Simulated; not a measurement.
System: HfGeS, space group P4/nmm (No. 129).

Structure:
```
CELL_PARAMETERS angstrom
3.58481 0.00000 0.00000
0.00000 3.58481 0.00000
0.00000 0.00000 7.89885
ATOMIC_POSITIONS crystal
Hf 0.00000 0.50000 0.27544
Hf 0.50000 0.00000 0.72456
Ge 0.00000 0.00000 0.00000
Ge 0.50000 0.50000 0.00000
S 0.00000 0.50000 0.61884
S 0.50000 0.00000 0.38116
```

Method: energy, stress and cell of a relaxed crystal along a series of strains, atoms and what the cell freedom names relaxed within the symmetry; stress is positive in compression; plane waves with PAW datasets, Γ-centred k mesh; energies extrapolated to zero smearing. Level: PBEsol, no spin polarisation.

- wave cutoff: 420 eV
- k mesh: 10×10×6
- occupations: Gaussian
- smearing width: 0.1 eV
- strain kind: uniaxial along a
- cell freedom: lengths b and c free, angles held

Predict the energy change, stress xx, volume change and c/a against strain. The strain takes the values −3, −2, −1, 0, 1, 2, 3 %.

The energy rises on both sides of the starting structure, which is therefore a minimum along this path. The energy change is 9.87 meV/atom at strain −3 % and 8.99 meV/atom at 3 %; the lowest computed point is at strain 0 % (0.00 meV/atom), and no other minimum shows. The stress xx falls from 6.33 GPa at strain −3 % to −5.55 GPa at 3 %, and changes sign near 0 %. The volume change rises from −1.45 % at strain −3 % to 1.51 % at 3 %.

| strain (%) | energy change (meV/atom) | stress xx (GPa) | volume change (%) | c/a |
| --- | --- | --- | --- | --- |
| −3 | 9.87 | 6.33 | −1.45 | 2.2854 |
| −2 | 4.30 | 4.12 | −0.97 | 2.2577 |
| −1 | 1.04 | 2.01 | −0.49 | 2.2304 |
| 0 | 0.00 | 0.00 | 0.00 | 2.2034 |
| 1 | 1.05 | −1.93 | 0.50 | 2.1776 |
| 2 | 4.08 | −3.78 | 1.01 | 2.1520 |
| 3 | 8.99 | −5.55 | 1.51 | 2.1272 |

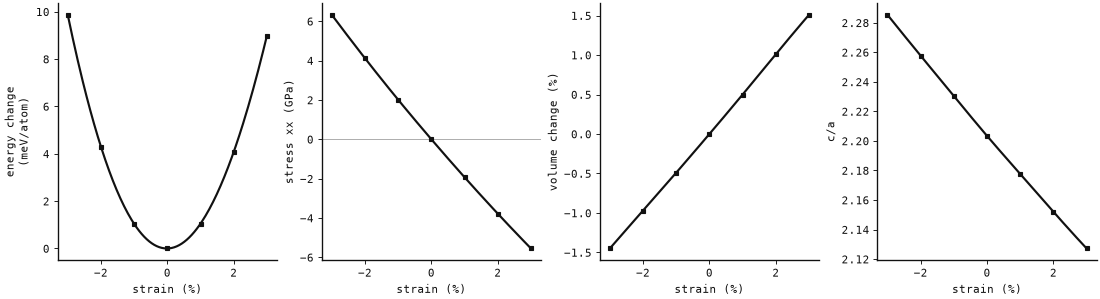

Wall-clock times with 6 atoms in the input: PBEsol single point, 29 s; PBEsol cell relaxation (6 runs), 3.5 to 5.9 min each. They ran on one thread of Arm Neoverse V1. Launch command: `dft run input.yaml --threads 1 --pin off --max-ram 2560MiB --backend cpu --events-out ev --progress --plain --runs-dir out`. This isn't a like-for-like benchmark. The hosts were shared with other jobs. The program was a development build.
